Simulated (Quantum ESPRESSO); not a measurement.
Geometry relaxation of HfMo2 (part 1 of 2)

The run: geometry relaxation of HfMo2 (6 atoms in the cell). Method and program: Kohn-Sham DFT of a periodic cell, PBE with D3, JTH 2.0 PBE, no spin polarisation (Quantum ESPRESSO 7.5).

The structure derives from a Materials Project entry.

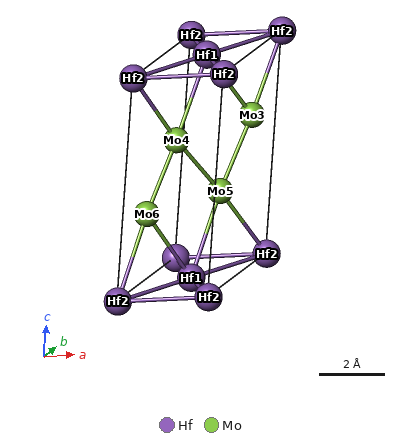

The structure as given in the input (ball-and-stick view of the cell of the calculation, seen slightly off an axis; atoms are numbered from 1 in the order of the input). An atom can appear more than once, as a periodic image.

### The input
```
&CONTROL
  calculation = 'relax'
  prefix = 'pwscf'
  outdir = './tmp'
  pseudo_dir = './pseudo'
  tprnfor = .true.
  disk_io = 'low'
  nstep = 40
  forc_conv_thr = 0.0004
  etot_conv_thr = 1d-05
/
&SYSTEM
  ibrav = 0
  nat = 6
  ntyp = 2
  ecutwfc = 25
  ecutrho = 151
  nbnd = 52
  occupations = 'smearing'
  smearing = 'gaussian'
  degauss = 0.00999582
  vdw_corr = 'grimme-d3'
  dftd3_version = 3
/
&ELECTRONS
  conv_thr = 1.2d-09
  electron_maxstep = 120
  mixing_beta = 0.5
/
&IONS
  ion_dynamics = 'bfgs'
/
ATOMIC_SPECIES
Hf   178.4900 Hf.GGA_PBE-JTH.UPF
Mo    95.9500 Mo.GGA_PBE-JTH.UPF
CELL_PARAMETERS angstrom
   1.6177560000   -2.4054720000    0.0000000000
   4.8532680000    2.4054720000    0.0000000000
   1.6177560000    0.0000000000    6.7822210000
ATOMIC_POSITIONS angstrom
Hf     4.8330916222   -0.0169782544    6.7636959737
Hf     6.4821244107    2.3771635876    6.7614250149
Mo     6.5041059454    0.0172911822    4.4295083467
Mo     3.2080103745    0.0058956435    4.3976747717
Mo     4.8401161614    0.0194523304    2.3778470895
Mo     1.6344035019    0.0026475106    2.3987328713
K_POINTS automatic
1 1 1 1 1 1
```

Run on 1 thread of Intel Xeon (Granite Rapids), 16 GiB of memory available, shared host.

Launched with:
```bash
OMP_NUM_THREADS=1 pw.x -in pw.in > pw.out
```

### What the program printed
```
This program is part of the open-source Quantum ESPRESSO suite
     for quantum simulation of materials; please cite
         "P. Giannozzi et al., J. Phys.:Condens. Matter 21 395502 (2009);
         "P. Giannozzi et al., J. Phys.:Condens. Matter 29 465901 (2017);
         "P. Giannozzi et al., J. Chem. Phys. 152 154105 (2020);
          URL
     in publications or presentations arising from this work. More details at

     file Hf.GGA_PBE-JTH.UPF: wavefunction(s)  5S 5P 6P 5D 0D renormalized
     file Mo.GGA_PBE-JTH.UPF: wavefunction(s)  4S 5S 4P 0P 4D 0D renormalized

     G-vector sticks info
     --------------------
     sticks:   dense  smooth     PW     G-vecs:    dense   smooth      PW
     Sum         665     443    137                22323    12045    2141

     Using Slab Decomposition

     bravais-lattice index     =            0
     lattice parameter (alat)  =       5.4781  a.u.
     unit-cell volume          =     712.4294 (a.u.)^3
     number of atoms/cell      =            6
     number of atomic types    =            2
     number of electrons       =        80.00
     number of Kohn-Sham states=           52
     kinetic-energy cutoff     =      25.0000  Ry
     charge density cutoff     =     151.0000  Ry
     scf convergence threshold =      1.2E-09
     mixing beta               =       0.5000
     number of iterations used =            8  plain     mixing
     energy convergence thresh.=      1.0E-05
     force convergence thresh. =      4.0E-04
     Exchange-correlation= SLA PW PBX PBC
                           (   1   4   3   4   0   0   0)
     nstep                     =           40

     celldm(1)=   5.478065  celldm(2)=   0.000000  celldm(3)=   0.000000
     celldm(4)=   0.000000  celldm(5)=   0.000000  celldm(6)=   0.000000

     crystal axes: (cart. coord. in units of alat)
               a(1) = (   0.558065  -0.829797   0.000000 )
               a(2) = (   1.674195   0.829797   0.000000 )
               a(3) = (   0.558065   0.000000   2.339611 )

     reciprocal axes: (cart. coord. in units 2 pi/alat)
               b(1) = (  0.447977 -0.903835 -0.106855 )
               b(2) = (  0.447977  0.301278 -0.106855 )
               b(3) = ( -0.000000  0.000000  0.427421 )

     PseudoPot. # 1 for Hf read from file:
     Hf.GGA_PBE-JTH.UPF
     Pseudo is Projector augmented-wave + core cor, Zval = 12.0
     Generated using ATOMPAW code
     Shape of augmentation charge: SINC**2
     Using radial grid of 1119 points,  6 beta functions with:
                l(1) =   0
                l(2) =   0
                l(3) =   1
                l(4) =   1
                l(5) =   2
                l(6) =   2
     Q(r) pseudized with 0 coefficients

     PseudoPot. # 2 for Mo read from file:
     Mo.GGA_PBE-JTH.UPF
     Pseudo is Projector augmented-wave + core cor, Zval = 14.0
     Generated using ATOMPAW code
     Shape of augmentation charge: SINC**2
     Using radial grid of 1076 points,  6 beta functions with:
                l(1) =   0
                l(2) =   0
                l(3) =   1
                l(4) =   1
                l(5) =   2
                l(6) =   2
     Q(r) pseudized with 0 coefficients

     atomic species   valence    mass     pseudopotential
     Hf               12.00   178.49000     Hf( 1.00)
     Mo               14.00    95.95000     Mo( 1.00)

     No symmetry found

   Cartesian axes

     site n.     atom                  positions (alat units)
         1        Hf     tau(   1) = (   1.6672347  -0.0058569   2.3332205  )
         2        Hf     tau(   2) = (   2.2360889   0.8200320   2.3324371  )
         3        Mo     tau(   3) = (   2.2436717   0.0059648   1.5280136  )
         4        Mo     tau(   4) = (   1.1066428   0.0020338   1.5170323  )
         5        Mo     tau(   5) = (   1.6696579   0.0067103   0.8202677  )
         6        Mo     tau(   6) = (   0.5638077   0.0009133   0.8274725  )

     --------------------------------------------
     DFT-D3 Dispersion Correction (3-body terms):
     --------------------------------------------
       Reference C6 values for interpolation:

         atom   Coordination number   C6
         Mo         0.000          1691.79
         Mo         1.942          1004.01
         Mo        11.056           674.22
         Hf         0.000          2882.48
         Hf         1.925          1560.77
         Hf         3.884           841.95

       Values used:

         atom   Coordination number  R0_AB[au]  C6      C8
         Hf        12.389            4.011    841.95 170130.07
         Hf        12.435            4.011    841.95 170130.07
         Mo        11.659            3.547    674.22  77634.20
         Mo        11.617            3.547    674.22  77634.20
         Mo        11.526            3.547    674.22  77634.20
         Mo        11.534            3.547    674.22  77634.20

         Molecular C6 ( Ry / a.u.^6 ) =     26196.38

     number of k points=     1  Gaussian smearing, width (Ry)=  0.0100
                       cart. coord. in units 2pi/alat
        k(    1) = (  -0.4479766   0.3012784  -0.1068554), wk =   2.0000000

     Dense  grid:    22323 G-vectors     FFT dimensions: (  24,  45,  54)

     Smooth grid:    12045 G-vectors     FFT dimensions: (  18,  36,  45)

     Check: negative core charge=   -0.000029

     Initial potential from superposition of free atoms

     starting charge      79.9910, renormalised to      80.0000
     Starting wfcs are  108 randomized atomic wfcs

     Self-consistent Calculation

     iteration #  1     ecut=    25.00 Ry     beta= 0.50
     Davidson diagonalization with overlap
     ethr =  1.00E-02,  avg # of iterations =  3.0

     total energy              =   -2846.97121807 Ry
     estimated scf accuracy    <       2.96067364 Ry

     iteration #  2     ecut=    25.00 Ry     beta= 0.50
     Davidson diagonalization with overlap
     ethr =  3.70E-03,  avg # of iterations =  6.0

     total energy              =   -2845.73646143 Ry
     estimated scf accuracy    <      27.37808641 Ry

     iteration #  3     ecut=    25.00 Ry     beta= 0.50
     Davidson diagonalization with overlap
     ethr =  3.70E-03,  avg # of iterations =  4.0

     total energy              =   -2848.31634129 Ry
     estimated scf accuracy    <       0.37797656 Ry

     iteration #  4     ecut=    25.00 Ry     beta= 0.50
     Davidson diagonalization with overlap
     ethr =  4.72E-04,  avg # of iterations =  4.0

     total energy              =   -2848.29899330 Ry
     estimated scf accuracy    <       0.71915887 Ry

     iteration #  5     ecut=    25.00 Ry     beta= 0.50
     Davidson diagonalization with overlap
     ethr =  4.72E-04,  avg # of iterations =  2.0

     total energy              =   -2848.35156141 Ry
     estimated scf accuracy    <       0.05388952 Ry

     iteration #  6     ecut=    25.00 Ry     beta= 0.50
     Davidson diagonalization with overlap
     ethr =  6.74E-05,  avg # of iterations =  4.0

     total energy              =   -2848.35479314 Ry
     estimated scf accuracy    <       0.07557404 Ry

     iteration #  7     ecut=    25.00 Ry     beta= 0.50
     Davidson diagonalization with overlap
     ethr =  6.74E-05,  avg # of iterations =  1.0

     total energy              =   -2848.35982682 Ry
     estimated scf accuracy    <       0.00629020 Ry

     iteration #  8     ecut=    25.00 Ry     beta= 0.50
     Davidson diagonalization with overlap
     ethr =  7.86E-06,  avg # of iterations =  6.0

     total energy              =   -2848.36018817 Ry
     estimated scf accuracy    <       0.00275866 Ry

     iteration #  9     ecut=    25.00 Ry     beta= 0.50
     Davidson diagonalization with overlap
     ethr =  3.45E-06,  avg # of iterations =  2.0

     total energy              =   -2848.36039184 Ry
     estimated scf accuracy    <       0.00110729 Ry

     iteration # 10     ecut=    25.00 Ry     beta= 0.50
     Davidson diagonalization with overlap
     ethr =  1.38E-06,  avg # of iterations =  2.0

     total energy              =   -2848.36048613 Ry
     estimated scf accuracy    <       0.00006406 Ry

[... 296 further cycles ...]
     iteration #  2     ecut=    25.00 Ry     beta= 0.50
     Davidson diagonalization with overlap
     ethr =  1.56E-09,  avg # of iterations =  2.0

     total energy              =   -2848.49691621 Ry
     estimated scf accuracy    <       0.00000191 Ry

     iteration #  3     ecut=    25.00 Ry     beta= 0.50
     Davidson diagonalization with overlap
     ethr =  1.56E-09,  avg # of iterations =  2.0

     total energy              =   -2848.49691646 Ry
     estimated scf accuracy    <       0.00000163 Ry

     iteration #  4     ecut=    25.00 Ry     beta= 0.50
     Davidson diagonalization with overlap
     ethr =  1.56E-09,  avg # of iterations =  1.0

     total energy              =   -2848.49691655 Ry
     estimated scf accuracy    <       0.00000062 Ry

     iteration #  5     ecut=    25.00 Ry     beta= 0.50
     Davidson diagonalization with overlap
     ethr =  7.74E-10,  avg # of iterations =  1.0

     total energy              =   -2848.49691661 Ry
     estimated scf accuracy    <       0.00000013 Ry

     iteration #  6     ecut=    25.00 Ry     beta= 0.50
     Davidson diagonalization with overlap
     ethr =  1.58E-10,  avg # of iterations =  2.0

     total energy              =   -2848.49691663 Ry
     estimated scf accuracy    <       0.00000005 Ry

     iteration #  7     ecut=    25.00 Ry     beta= 0.50
     Davidson diagonalization with overlap
     ethr =  6.60E-11,  avg # of iterations =  2.0

     total energy              =   -2848.49691664 Ry
     estimated scf accuracy    <          5.4E-09 Ry

     iteration #  8     ecut=    25.00 Ry     beta= 0.50
     Davidson diagonalization with overlap
     ethr =  6.71E-12,  avg # of iterations =  2.0

     total energy              =   -2848.49691664 Ry
     estimated scf accuracy    <          8.8E-10 Ry

     iteration #  9     ecut=    25.00 Ry     beta= 0.50
     Davidson diagonalization with overlap
     ethr =  1.10E-12,  avg # of iterations =  2.0

     total energy              =   -2848.49691664 Ry
     estimated scf accuracy    <          1.2E-09 Ry

     iteration # 10     ecut=    25.00 Ry     beta= 0.50
     Davidson diagonalization with overlap
     ethr =  1.10E-12,  avg # of iterations =  1.0

     total energy              =   -2848.49691664 Ry
     estimated scf accuracy    <          3.7E-11 Ry

     iteration # 11     ecut=    25.00 Ry     beta= 0.50
     Davidson diagonalization with overlap
     ethr =  1.00E-13,  avg # of iterations =  2.0

     End of self-consistent calculation

          k =-0.4480 0.3013-0.1069 (  1502 PWs)   bands (ev):

   -42.9093 -42.8600 -42.7034 -42.6708 -42.1467 -42.0982 -17.4800 -17.4763
   -17.3965 -17.3449 -17.1849 -17.1846 -17.1560 -16.9643 -16.8512 -16.7879
   -15.9260 -15.9198 -11.6703 -11.5785 -10.9365 -10.7981 -10.6993 -10.3028
    13.7498  13.8121  14.0662  14.2277  14.2799  14.5087  15.7785  16.2062
    16.2796  16.3219  16.5211  16.7117  17.6590  17.7623  17.7656  17.9185
    19.4155  19.7470  19.9666  20.4860  20.9882  21.2281  21.2964  21.6505
    22.1236  22.5224  22.8303  23.2310

     the Fermi energy is    18.6733 ev

!    total energy              =   -2848.49691664 Ry
     total all-electron energy =     -2848.496917 Ry
     estimated scf accuracy    <          4.5E-12 Ry
     smearing contrib. (-TS)   =      -0.00000000 Ry
     internal energy E=F+TS    =   -2848.49691664 Ry

     The total energy is F=E-TS. E is the sum of the following terms:
     one-electron contribution =    -115.29885359 Ry
     hartree contribution      =     117.35131151 Ry
     xc contribution           =    -117.16219053 Ry
     ewald contribution        =    -622.38530603 Ry
     DFT-D3 Dispersion         =      -0.21074466 Ry
     one-center paw contrib.   =   -2110.79113334 Ry

     convergence has been achieved in  11 iterations

     Forces acting on atoms (cartesian axes, Ry/au):

     atom    1 type  1   force =    -0.00002733    0.00002313    0.00001977
     atom    2 type  1   force =     0.00002396   -0.00015822   -0.00009409
     atom    3 type  2   force =    -0.00001151   -0.00021610    0.00012088
     atom    4 type  2   force =     0.00007493    0.00027230    0.00024688
     atom    5 type  2   force =     0.00005743   -0.00019756   -0.00005851
     atom    6 type  2   force =    -0.00011747    0.00027646   -0.00023493

     Total force =     0.000655     Total SCF correction =     0.000011
     Energy error            =      2.0E-06 Ry
     Gradient error          =      2.8E-04 Ry/Bohr

     bfgs converged in  23 scf cycles and  22 bfgs steps
     (criteria: energy <  1.0E-05 Ry, force <  4.0E-04 Ry/Bohr)

     End of BFGS Geometry Optimization

     Final energy             =   -2848.4969166381 Ry

     File ./tmp/pwscf.bfgs deleted, as requested
Begin final coordinates

ATOMIC_POSITIONS (angstrom)
Hf               4.8532661331        0.0000198416        6.7821468335
Hf               6.4709847150        2.4057362899        6.7823570258
Mo               6.9062174124       -0.2084427448        4.5124788200
Mo               3.6766913572       -0.2221490995        4.5111857832
Mo               4.4118415474        0.2221861040        2.2707736684
Mo               1.1828508510        0.2081216086        2.2699419368
End final coordinates

=------------------------------------------------------------------------------=
   JOB DONE.
=------------------------------------------------------------------------------=
```

Timing: the PBE+D3 relaxation behind this (6 atoms in its input) took 6.4 min (wall time) on one thread of Intel Xeon 6975P-C (Granite Rapids). The machine was shared, so the time is rough.
